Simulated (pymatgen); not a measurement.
# What a change of the lattice constants does to the lines of Ba₂MgB₆O₁₂

Ba₂MgB₆O₁₂ (space group R3̄, No. 148); a = 7.094 Å and c = 16.721 Å. Kinematic patterns for X-rays of 0.4959 Å, computed for this cell and for copies with all axes scaled by −1.0 % and +1.0 %.

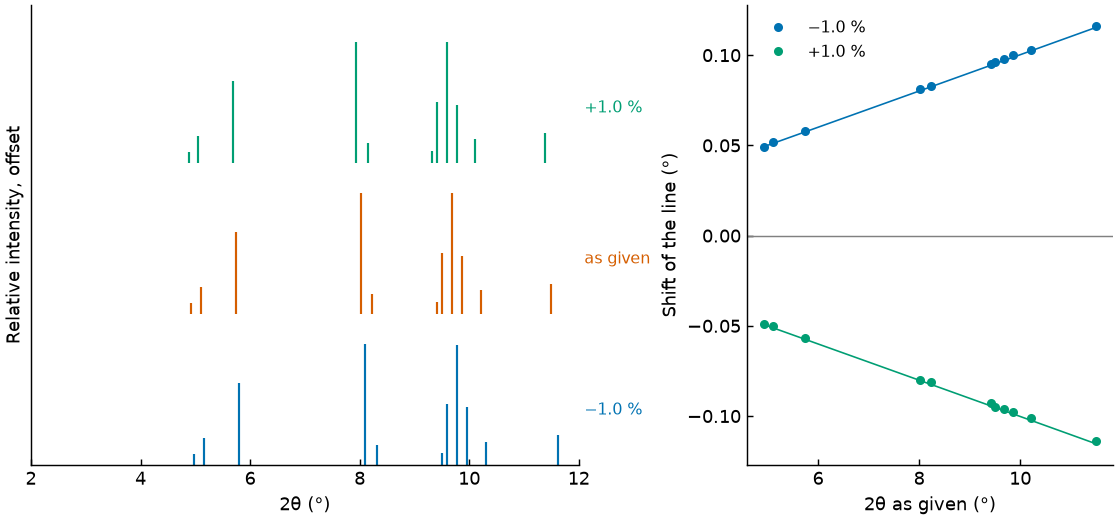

When every axis shrinks by 1.0 %, (101) at 4.93° moves by 0.05° and (024) at 11.50° by 0.12°. Differentiating Bragg's law gives Δ(2θ) = −2 tan θ · Δd/d (the curves on the right), so the same strain shifts lines at high angles most. That's why lattice constants are best taken from them.

Measured cost of the runs behind these results (pymatgen, X-ray powder pattern, Ba2MgB6O12): 3 runs, 1.8 to 3.3 s each, on 1 thread of Intel Xeon 6975P-C (Granite Rapids), shared host.
